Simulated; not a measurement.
**CsS3Br (model structure): optical spectrum from first principles**

Wanted: where CsS3Br (model structure) starts to absorb, how strongly, and its refractive index. The cell was made here by substitution or stacking, whether or not such a phase is known. It was built so: All Cl replaced by Br and O replaced by S in the R3m structure of CsClO3.

Method: DFT, PBE, plane-wave PAW, default files, scalar-relativistic, independent-particle optical response without local fields.

**1. Starting point**

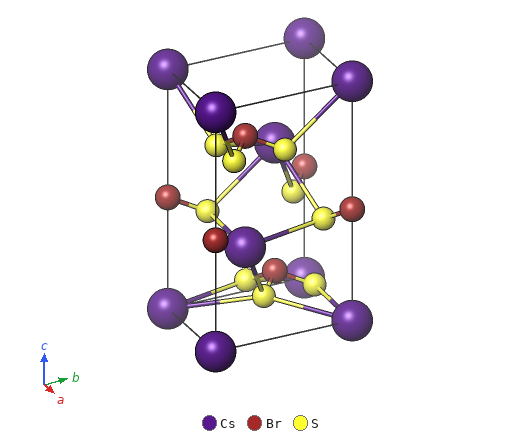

Start, viewed slightly off an axis; caesium purple, bromine red, sulfur yellow. This picture shows the conventional cell, with its axes. Bonds to atoms that aren't drawn are left out. Some periodic images of atoms are drawn too.

**2. Relaxation**

The structure was built or cut out here, so it is relaxed before any spectrum is computed.

This step: DFT, PBE, plane-wave PAW, default files, scalar-relativistic, relaxation.

Input file input.yaml:

```yaml
crystal:
  lattice:
    - [3.92938603, 2.26863208, 3.3658315]
    - [-3.92938603, 2.26863208, 3.3658315]
    - [0.0, -4.53726416, 3.3658315]
  atoms:
    - { symbol: Cs, position: [0.0, 0.0, 0.0] }
    - { symbol: Br, position: [0.4652, 0.4652, 0.4652] }
    - { symbol: S, position: [0.1505, 0.5216, 0.5216] }
    - { symbol: S, position: [0.5216, 0.5216, 0.1505] }
    - { symbol: S, position: [0.5216, 0.1505, 0.5216] }
kpoints:
  mp_grid: { grid: [4, 4, 4] }
scf:
  occupations: { method: fermi_dirac, width: 0.05 }
hamiltonian:
  xc: pbe
  pseudopotentials: { kind: paw }
output:
  forces: true
  stress: true
relax:
  f_tol: 0.02
  max_steps: 50
  cell: {}
```

The run is started by

```sh
dft run input.yaml --threads 2 --pin off --max-ram 5120MiB --backend cpu --events-out ev --progress --plain --runs-dir out
```

Numbers of over 12 decimals in the logs are rounded to 6 here.

What it wrote:

```text
Engine: dft, aarch64-unknown-linux-gnu
Pseudopotentials: kind: paw
Pseudopotential: Cs, paw, valence charge 9, recommended cutoff 420 eV (normal), Cs.paw
Pseudopotential: Br, paw, valence charge 7, recommended cutoff 420 eV (normal), Br.paw
Pseudopotential: S, paw, valence charge 6, recommended cutoff 420 eV (normal), S.paw
Functional definition: PBE
  parameter kappa = 0.804
  parameter beta = 0.066725
  exchange = pbe_x(kappa = kappa, mu = beta*pi^2/3)
  correlation = pbe_c(beta = beta)
Crystal: 5 atoms, lattice volume = 180.025 Å³
Basis set: ecut = 420 eV, 3557 PW (Γ), exchange–correlation on 80×80×80 points (8 copies of the dense FFT grid, shifted against one another)
Bands: 22, of which v1, the nominal top of the filled ones, is band 17 counted from 1 (16 counted from 0)
Symmetry: 6 space group operations
Space group: R3m (ITA 160), of the structure as read, at distance tolerance 5.6e-5 Å
k-points: 13 of 64 (time reversal used)
Non-local potential: Cs, projectors of the file, l = 0: 3, l = 1: 2, l = 2: 2, l = 3: 2
Non-local potential: Br, projectors of the file, l = 0: 2, l = 1: 2, l = 2: 2
Non-local potential: S, projectors of the file, l = 0: 2, l = 1: 2, l = 2: 2
PAW form: soft (Blöchl's): semilocal exchange-correlation on the pseudo side does not see the compensation charge
PAW one-centre angular grid: Cs, 194 points (default); XC on 64 Gauss nodes
PAW one-centre angular grid: Br, 110 points (default); XC on 64 Gauss nodes
PAW one-centre angular grid: S, 110 points (default); XC on 64 Gauss nodes
Initial density: superposition of atomic densities (neutral atoms: chi_scale 0, normalization atom), corrected by the library's trained network
Initial wavefunctions: pseudopotential atomic-orbital guess
Functional: x = pbe(κ = 0.804, μ = 0.219515), c = pbe(β = 0.066725)
SCF iter   1: F=—  HF=-11153.343878 eV  |F-HF|=—  |Δ(HF+E_count)|=         —  Δρ=3.26e-3  dr2=2.45e-2  ethr=1.77e-3  ⟨swp⟩=8.5  Hψ=1975  notcnv=0
preconditioner: auto → Resta (q_TF=auto, 2.067 Å⁻¹)  ε∞=3.1  [insulator: Δε(μ)=2.577 eV  Ē_g=10.397 eV  σ=0.050 eV  W_gap=1.00  n_scr=26 (ndim 8)  ℏωp=15.2 eV  f_vac=0.078  D(μ)=0.00/eV (n_scr^D=0)  ε∞_Penn≈3.1]
SCF iter   2: F=—  HF=-11153.332390 eV  |F-HF|=—  |Δ(HF+E_count)|=   1.15e-2  Δρ=1.58e-3  dr2=4.93e-3  ethr=7.21e-5  ⟨swp⟩=2.0  Hψ=630  notcnv=0  defer=6
SCF iter   3: F=—  HF=-11153.332230 eV  |F-HF|=—  |Δ(HF+E_count)|=   1.60e-4  Δρ=6.98e-4  dr2=1.06e-3  ethr=1.45e-5  ⟨swp⟩=2.1  Hψ=495  notcnv=0  defer=6
SCF iter   4: F=—  HF=-11153.332833 eV  |F-HF|=—  |Δ(HF+E_count)|=   6.03e-4  Δρ=1.45e-4  dr2=6.71e-5  ethr=3.13e-6  ⟨swp⟩=2.0  Hψ=431  notcnv=0  defer=6
SCF iter   5: F=—  HF=-11153.333061 eV  |F-HF|=—  |Δ(HF+E_count)|=   2.28e-4  Δρ=3.35e-5  dr2=4.40e-6  ethr=1.97e-7  ⟨swp⟩=2.0  Hψ=443  notcnv=0  defer=6
SCF iter   6: F=—  HF=-11153.333065 eV  |F-HF|=—  |Δ(HF+E_count)|=   3.36e-6  Δρ=1.32e-5  dr2=5.24e-7  ethr=1.30e-8  ⟨swp⟩=2.0  Hψ=469  notcnv=0  defer=6
SCF iter   7: F=-11153.333065 eV  HF=-11153.333065 eV  |F-HF|=3.38e-8  |Δ(HF+E_count)|=   2.10e-7  Δρ=3.62e-6  dr2=3.35e-8  ethr=2.94e-10  ⟨swp⟩=6.0  Hψ=1258  notcnv=0
SCF 1 converged in 7 iterations: F = -11153.333065 eV  dr2 = 3.35e-8
  greatest PAW one-centre occupation: 0.925 electrons in one spin orbital (limit 2), on the Cs atom at site 0 (counted from 0), in its partial waves of l = 0
relax step   1: F+E_penalty+E_count = -11153.33306475 eV  Δ(F+E_penalty+E_count) = +0.000e0 eV  max|allowed force component| = 1.357e1 eV/Å  Δτ_max = 0.0000 Å  P = +21.085 GPa  Ω = 180.025 Å³  (7 SCF iters, dr2 threshold 1.00e-7 eV, accepted)
Crystal: 5 atoms, lattice volume = 184.776 Å³
Basis set: ecut = 420 eV, 3617 PW (Γ), exchange–correlation on 80×80×80 points (8 copies of the dense FFT grid, shifted against one another)
Initial density: handed on by an earlier stage of this run
Initial wavefunctions: those handed on with the density
iter 1 solved again at ethr=2.41e-3 eV; its pass at ethr=3.10e-3 eV (dr2=8.18e-1 eV) is discarded
SCF iter   1: F=—  HF=-11158.717520 eV  |F-HF|=—  |Δ(HF+E_count)|=         —  Δρ=1.88e-2  dr2=8.09e-1  ethr=2.41e-3  ⟨swp⟩=1.0  Hψ=2090  notcnv=0
preconditioner: auto → Resta (q_TF=auto, 2.058 Å⁻¹)  ε∞=3.7  [insulator: Δε(μ)=1.226 eV  Ē_g=9.187 eV  σ=0.050 eV  W_gap=1.00  n_scr=26 (ndim 8)  ℏωp=15.0 eV  f_vac=0.052  D(μ)=0.00/eV (n_scr^D=0)  ε∞_Penn≈3.7]
SCF iter   2: F=—  HF=-11158.485096 eV  |F-HF|=—  |Δ(HF+E_count)|=   2.32e-1  Δρ=7.75e-3  dr2=9.06e-2  ethr=2.38e-3  ⟨swp⟩=2.1  Hψ=410  notcnv=0
SCF iter   3: F=—  HF=-11158.462141 eV  |F-HF|=—  |Δ(HF+E_count)|=   2.30e-2  Δρ=1.97e-3  dr2=6.77e-3  ethr=2.66e-4  ⟨swp⟩=3.9  Hψ=677  notcnv=0  defer=5
SCF iter   4: F=—  HF=-11158.461753 eV  |F-HF|=—  |Δ(HF+E_count)|=   3.89e-4  Δρ=4.70e-4  dr2=6.72e-4  ethr=1.99e-5  ⟨swp⟩=2.5  Hψ=467  notcnv=0  defer=5
SCF iter   5: F=—  HF=-11158.461870 eV  |F-HF|=—  |Δ(HF+E_count)|=   1.17e-4  Δρ=1.29e-4  dr2=6.76e-5  ethr=1.98e-6  ⟨swp⟩=2.6  Hψ=506  notcnv=0  defer=5
SCF iter   6: F=—  HF=-11158.461822 eV  |F-HF|=—  |Δ(HF+E_count)|=   4.79e-5  Δρ=3.57e-5  dr2=4.07e-6  ethr=1.99e-7  ⟨swp⟩=2.2  Hψ=406  notcnv=0  defer=5
SCF iter   7: F=-11158.461826 eV  HF=-11158.461826 eV  |F-HF|=2.53e-7  |Δ(HF+E_count)|=   3.63e-6  Δρ=9.21e-6  dr2=2.34e-7  ethr=1.47e-9  ⟨swp⟩=5.7  Hψ=1229  notcnv=0
SCF 2 converged in 7 iterations: F = -11158.461826 eV  dr2 = 2.34e-7
relax step   2: F+E_penalty+E_count = -11158.46182599 eV  Δ(F+E_penalty+E_count) = -5.129e0 eV  max|allowed force component| = 2.245e0 eV/Å  Δτ_max = 0.1930 Å  P = +3.610 GPa  Ω = 184.776 Å³  energy of the carried Pulay correction = -1.595e-4 eV  (7 SCF iters, dr2 threshold 5.00e-7 eV, accepted)
Crystal: 5 atoms, lattice volume = 188.444 Å³
Basis set: ecut = 420 eV, 3683 PW (Γ), exchange–correlation on 80×80×80 points (8 copies of the dense FFT grid, shifted against one another)
iter 1 solved again at ethr=1.72e-3 eV; its pass at ethr=3.10e-3 eV (dr2=5.85e-1 eV) is discarded
SCF iter   1: F=—  HF=-11158.997736 eV  |F-HF|=—  |Δ(HF+E_count)|=         —  Δρ=1.62e-2  dr2=5.86e-1  ethr=1.72e-3  ⟨swp⟩=1.0  Hψ=1838  notcnv=0
preconditioner: auto → Resta (q_TF=auto, 2.051 Å⁻¹)  ε∞=3.7  [insulator: Δε(μ)=0.864 eV  Ē_g=8.943 eV  σ=0.050 eV  W_gap=1.00  n_scr=26 (ndim 8)  ℏωp=14.8 eV  f_vac=0.040  D(μ)=0.00/eV (n_scr^D=0)  ε∞_Penn≈3.7]
SCF iter   2: F=—  HF=-11158.827665 eV  |F-HF|=—  |Δ(HF+E_count)|=   1.70e-1  Δρ=7.31e-3  dr2=1.20e-1  ethr=1.72e-3  ⟨swp⟩=2.0  Hψ=416  notcnv=0
SCF iter   3: F=—  HF=-11158.786304 eV  |F-HF|=—  |Δ(HF+E_count)|=   4.14e-2  Δρ=1.26e-3  dr2=5.54e-3  ethr=3.52e-4  ⟨swp⟩=2.5  Hψ=552  notcnv=0
[...]
relax step  17: F+E_penalty+E_count = -11161.41134331 eV  Δ(F+E_penalty+E_count) = -4.536e-1 eV  max|allowed force component| = 6.616e-1 eV/Å  Δτ_max = 0.0365 Å  P = +0.066 GPa  Ω = 194.794 Å³  energy of the carried Pulay correction = -4.826e-4 eV  (7 SCF iters, dr2 threshold 5.00e-7 eV, accepted)
relax step  18: F+E_penalty+E_count = -11161.52263050 eV  Δ(F+E_penalty+E_count) = -1.113e-1 eV  max|allowed force component| = 8.706e-1 eV/Å  Δτ_max = 0.1112 Å  P = +1.076 GPa  Ω = 201.808 Å³  energy of the carried Pulay correction = -6.988e-4 eV  (7 SCF iters, dr2 threshold 5.00e-7 eV, accepted)
relax step  19: F+E_penalty+E_count = -11161.63100755 eV  Δ(F+E_penalty+E_count) = -1.084e-1 eV  max|allowed force component| = 3.644e-1 eV/Å  Δτ_max = 0.2000 Å  P = +0.314 GPa  Ω = 204.370 Å³  energy of the carried Pulay correction = -7.759e-4 eV  (7 SCF iters, dr2 threshold 5.00e-7 eV, accepted)
relax step  20: F+E_penalty+E_count = -11161.70111882 eV  Δ(F+E_penalty+E_count) = -7.011e-2 eV  max|allowed force component| = 1.530e-1 eV/Å  Δτ_max = 0.2000 Å  P = +0.110 GPa  Ω = 199.172 Å³  energy of the carried Pulay correction = -6.185e-4 eV  (7 SCF iters, dr2 threshold 5.00e-7 eV, accepted)
relax step  21: F+E_penalty+E_count = -11161.75736551 eV  Δ(F+E_penalty+E_count) = -5.625e-2 eV  max|allowed force component| = 1.401e-1 eV/Å  Δτ_max = 0.1947 Å  P = -0.171 GPa  Ω = 196.482 Å³  energy of the carried Pulay correction = -5.354e-4 eV  (6 SCF iters, dr2 threshold 5.00e-7 eV, accepted)
relax step  22: F+E_penalty+E_count = -11161.81530448 eV  Δ(F+E_penalty+E_count) = -5.794e-2 eV  max|allowed force component| = 1.276e-1 eV/Å  Δτ_max = 0.1948 Å  P = -0.201 GPa  Ω = 192.645 Å³  energy of the carried Pulay correction = -4.148e-4 eV  (6 SCF iters, dr2 threshold 5.00e-7 eV, accepted)
relax step  23: F+E_penalty+E_count = -11161.82361188 eV  Δ(F+E_penalty+E_count) = -8.307e-3 eV  max|allowed force component| = 2.717e-1 eV/Å  Δτ_max = 0.1919 Å  P = +0.211 GPa  Ω = 186.873 Å³  energy of the carried Pulay correction = -2.286e-4 eV  (6 SCF iters, dr2 threshold 5.00e-7 eV, accepted)
relax step  24: F+E_penalty+E_count = -11161.84028357 eV  Δ(F+E_penalty+E_count) = -1.667e-2 eV  max|allowed force component| = 5.171e-2 eV/Å  Δτ_max = 0.1516 Å  P = -0.064 GPa  Ω = 189.977 Å³  energy of the carried Pulay correction = -3.295e-4 eV  (6 SCF iters, dr2 threshold 5.00e-7 eV, accepted)
relax step  25: F+E_penalty+E_count = -11161.84780700 eV  Δ(F+E_penalty+E_count) = -7.523e-3 eV  max|allowed force component| = 1.059e-1 eV/Å  Δτ_max = 0.0261 Å  P = -0.172 GPa  Ω = 188.592 Å³  energy of the carried Pulay correction = -2.847e-4 eV  (5 SCF iters, dr2 threshold 5.00e-7 eV, accepted)
relax step  26: F+E_penalty+E_count = -11161.85178447 eV  Δ(F+E_penalty+E_count) = -3.977e-3 eV  max|allowed force component| = 9.837e-2 eV/Å  Δτ_max = 0.0818 Å  P = +0.106 GPa  Ω = 185.395 Å³  energy of the carried Pulay correction = -1.800e-4 eV  (6 SCF iters, dr2 threshold 5.00e-7 eV, accepted)
relax step  27: F+E_penalty+E_count = -11161.85567556 eV  Δ(F+E_penalty+E_count) = -3.891e-3 eV  max|allowed force component| = 8.956e-3 eV/Å  Δτ_max = 0.0506 Å  P = +0.023 GPa  Ω = 185.081 Å³  energy of the carried Pulay correction = -1.696e-4 eV  (5 SCF iters, dr2 threshold 5.00e-7 eV, accepted)
relax step  28: F+E_penalty+E_count = -11161.85578528 eV  Δ(F+E_penalty+E_count) = -1.097e-4 eV  max|allowed force component| = 2.397e-3 eV/Å  Δτ_max = 0.0090 Å  P = +0.015 GPa  Ω = 185.147 Å³  energy of the carried Pulay correction = -1.718e-4 eV  (7 SCF iters, accepted)
Initial wavefunctions: pseudopotential atomic-orbital guess (no wavefunctions were taken with the density)
iter 1 solved again at ethr=3.45e-7 eV; its pass at ethr=3.10e-3 eV (dr2=1.17e-4 eV) is discarded
SCF iter   1: F=—  HF=-11161.856173 eV  |F-HF|=—  |Δ(HF+E_count)|=         —  Δρ=5.00e-5  dr2=4.54e-7  ethr=3.45e-7  ⟨swp⟩=3.1  Hψ=2525  notcnv=0
preconditioner: auto → Resta (q_TF=auto, 2.057 Å⁻¹)  ε∞=3.8  [insulator: Δε(μ)=1.568 eV  Ē_g=8.857 eV  σ=0.050 eV  W_gap=1.00  n_scr=26 (ndim 8)  ℏωp=14.9 eV  f_vac=0.060  D(μ)=0.00/eV (n_scr^D=0)  ε∞_Penn≈3.8]
SCF iter   2: F=—  HF=-11161.856432 eV  |F-HF|=—  |Δ(HF+E_count)|=   2.59e-4  Δρ=2.64e-5  dr2=1.27e-7  ethr=1.34e-9  ⟨swp⟩=2.2  Hψ=508  notcnv=0
SCF iter   3: F=—  HF=-11161.856434 eV  |F-HF|=—  |Δ(HF+E_count)|=   2.01e-6  Δρ=1.81e-6  dr2=4.48e-9  ethr=3.72e-10  ⟨swp⟩=2.0  Hψ=498  notcnv=0
SCF iter   4: F=—  HF=-11161.856434 eV  |F-HF|=—  |Δ(HF+E_count)|=  9.71e-10  Δρ=5.94e-7  dr2=4.71e-10  ethr=1.32e-11  ⟨swp⟩=2.5  Hψ=484  notcnv=0
SCF iter   5: F=-11161.856434 eV  HF=-11161.856434 eV  |F-HF|=3.64e-12  |Δ(HF+E_count)|=  6.18e-11  Δρ=1.16e-7  dr2=2.61e-11  ethr=1.00e-12  ⟨swp⟩=5.4  Hψ=1213  notcnv=0
SCF 29 converged in 5 iterations: F = -11161.856434 eV  dr2 = 2.61e-11
relax step  29: F+E_penalty+E_count = -11161.85643417 eV  Δ(F+E_penalty+E_count) = -6.489e-4 eV  max|allowed force component| = 2.399e-3 eV/Å  Δτ_max = 0.0000 Å  P = +0.021 GPa  Ω = 185.147 Å³  stress off target by 3.50e-2 GPa  SCF on the basis re-selected at this cell (its energy is not comparable with the rows above)  (5 SCF iters)
basis re-selected at this cell: Δ(F+E_penalty+E_count) = -6.489e-4 eV, ΔP = +0.006 GPa vs the last step (what re-selecting the basis moved, of the pressure what is left beyond the Pulay correction that the steps carried, after the strain that the cell walked since its last selection, with what the two solves' SCF thresholds leave and, on support functions, any second-order correction that the steps lacked; it is no m [...]
SCF converged after 5 iterations
Free energy (F): -11161.856434 eV
Harris-Foulkes:  -11161.856434 eV  (|F-HF|=3.64e-12)
Internal energy: -11161.856434 eV  (E = F + TS)
E sigma→0 (E₀):  -11161.856434 eV
Entropy (-TS):   -0.000000 eV (-0.000 meV/atom)
Fermi energy:    2.831850 eV
--- Per-component energies (eV) ---
  E_band       = -158.897831
  E_kinetic    = 590.607793
  E_local      = -1138.896531  (includes V_loc(G=0)·N_el)
  E_nonlocal   = 187.552724
  E_hartree    = 368.685899
  E_xc         = -727.346657
  E_vxc        = -488.358236  (∫ρ·V_xc dr)
  E_paw        = -9113.972296  (= ΣΔE_a)
  E_vpaw       = -47.175399  (= ΣTr[D̂ρ^β])
  E_aug_tail   = 0.000003  (compensation charges beyond the density's cutoff)
  E_ewald      = -1328.487370
  E_smearing   = -0.000000  (= −TS)
  E_closure    = -0.000000  (closes the sum)
  Σ components = -11161.856434   (vs F -11161.856434, Δ=0.00e0)
--- Forces (eV/Å), atoms counted from 1 ---
  atom   1  Cs     0.00000000     0.00000000     0.00239880
  atom   2  Br     0.00000000    -0.00000000     0.00134286
  atom   3  S     -0.00024553    -0.00014176    -0.00124724
  atom   4  S     -0.00000000     0.00028352    -0.00124724
  atom   5  S      0.00024553    -0.00014176    -0.00124724
  max |Σ_I F_I| component: 6.33e-8 eV/Å
--- Stress (GPa, compression-positive) ---
        0.014628       0.000000      -0.000000
        0.000000       0.014628      -0.000000
       -0.000000      -0.000000       0.035002
  P = ⅓ Tr σ = 0.0214 GPa (0.214 kbar)
--- Relaxed structure (28 steps of the walk, 28 accepted, 1 SCFs on fresh bases) ---
  F+E_penalty+E_count = -11161.85643417 eV   max|allowed force component| = 2.399e-3 eV/Å   (the final SCF, on the basis selected at the relaxed cell)
  cell:  # Å, volume = 185.1471 Å³
    - [3.804428, 2.196488, 3.692728]
    - [-3.804428, 2.196488, 3.692728]
    - [1.3476228161899749e-17, -4.392976, 3.692728]
  atoms:
    - { symbol: Cs, position: [0.052191, 0.052191, 0.052191] }
    - { symbol: Br, position: [0.372822, 0.372822, 0.372822] }
    - { symbol: S, position: [-0.069000, 0.651444, 0.651444] }
    - { symbol: S, position: [0.651444, 0.651444, -0.069000] }
    - { symbol: S, position: [0.651444, -0.069000, 0.651444] }
```

The job ended after 59 s (2 threads of Arm Neoverse V2, shared host; peak memory 0.39 GiB; 1.9 min of CPU time).

Step by step (22 of 29):

| step | energy less that of the first step (eV) | largest force component (eV/Å) | pressure (GPa) | volume (Å³) |
| --- | --- | --- | --- | --- |
| 1 | 0.0000 | 13.5729 | 21.08 | 180.02 |
| 2 | -5.1288 | 2.2449 | 3.61 | 184.78 |
| 4 | -5.5976 | 0.8129 | 0.51 | 187.35 |
| 5 | -5.7096 | 0.1042 | -0.21 | 178.59 |
| 6 | -5.7502 | 0.0907 | 0.17 | 167.24 |
| 8 | -5.7649 | 0.0868 | 0.11 | 166.09 |
| 9 | -5.7697 | 0.0522 | 0.15 | 166.50 |
| 10 | -5.7772 | 0.0189 | 0.06 | 169.37 |
| 12 | -5.8096 | 0.1920 | 0.27 | 173.14 |
| 13 | -5.8304 | 0.3280 | 0.60 | 172.65 |
| 14 | -6.1207 | 1.5912 | 0.99 | 173.21 |
| 16 | -7.6247 | 0.9046 | 4.70 | 175.25 |
| 17 | -8.0783 | 0.6616 | 0.07 | 194.79 |
| 18 | -8.1896 | 0.8706 | 1.08 | 201.81 |
| 20 | -8.3681 | 0.1530 | 0.11 | 199.17 |
| 21 | -8.4243 | 0.1401 | -0.17 | 196.48 |
| 22 | -8.4822 | 0.1276 | -0.20 | 192.64 |
| 24 | -8.5072 | 0.0517 | -0.06 | 189.98 |
| 25 | -8.5147 | 0.1059 | -0.17 | 188.59 |
| 26 | -8.5187 | 0.0984 | 0.11 | 185.39 |
| 28 | -8.5227 | 0.0024 | 0.02 | 185.15 |
| 29* | -8.5234 | 0.0024 | 0.02 | 185.15 |

Relaxation steps marked * repeat the geometry before them on a plane-wave basis chosen anew for their cell, so energy and pressure can jump there. Other such steps can lie between the rows shown.

Forces are held to the 6 operations that the run works with; a distortion that breaks them can't arise in this run.

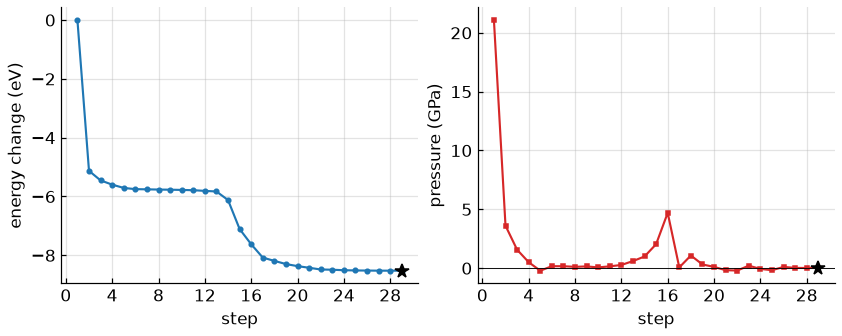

Energy and pressure along the relaxation. Stars mark steps on a basis chosen anew.

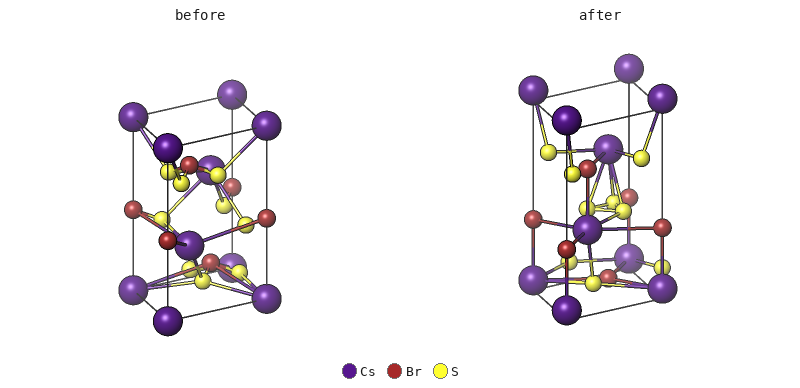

Before and after, at one scale. Bonds to atoms that aren't drawn are left out.

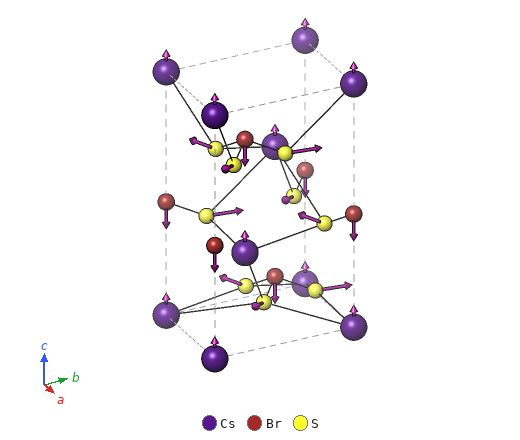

Displacements in the relaxation, scaled, measured against the changing cell; the longest in the cell stands for 1.54 Å. Bonds to atoms that aren't drawn are left out. Some periodic images of atoms are drawn too.

| conventional cell, symmetrised | before | after | change |
| --- | --- | --- | --- |
| a (Å) | 7.859 | 7.609 | -3.2 % |
| b (Å) | 7.859 | 7.609 | -3.2 % |
| c (Å) | 10.097 | 11.078 | +9.7 % |
| volume (Å³/atom) | 36.00 | 37.03 | +2.8 % |

The atoms that moved most (Å, as changes of fractional coordinates times the final cell):

| atom | dx | dy | dz | length |
| --- | --- | --- | --- | --- |
| S3 | -1.329 | -0.767 | 0.148 | 1.542 |
| S5 | 1.329 | -0.767 | 0.148 | 1.542 |
| S4 | 0.000 | 1.535 | 0.148 | 1.542 |
| Br2 | 0.000 | 0.000 | -1.023 | 1.023 |
| Cs1 | 0.000 | 0.000 | 0.578 | 0.578 |

The relaxed structure:

```xyz
5
Lattice="3.8044 2.1965 3.6927 -3.8044 2.1965 3.6927 0.0000 -4.3930 3.6927" Properties=species:S:1:pos:R:3 pbc="T T T"
Cs    0.0000    0.0000    0.5782
Br    0.0000    0.0000    4.1302
S    -2.7409   -1.5824    4.5564
S     0.0000    3.1649    4.5564
S     2.7409   -1.5824    4.5564
```

The relaxation ends with a largest force component of 0.0024 eV/Å and a pressure of 0.02 GPa.

(Part 1 of 3 ends here.)

[Logs are printed without paths, hosts, clocks, repeated set-up lines and the standing remarks that a program may print on its own settings, such as how far it seeks lower states.]

[Hosts, paths, dates, database ids (printed as entryN), source tags and the programs' standing remarks are cut or masked in the printed files.]
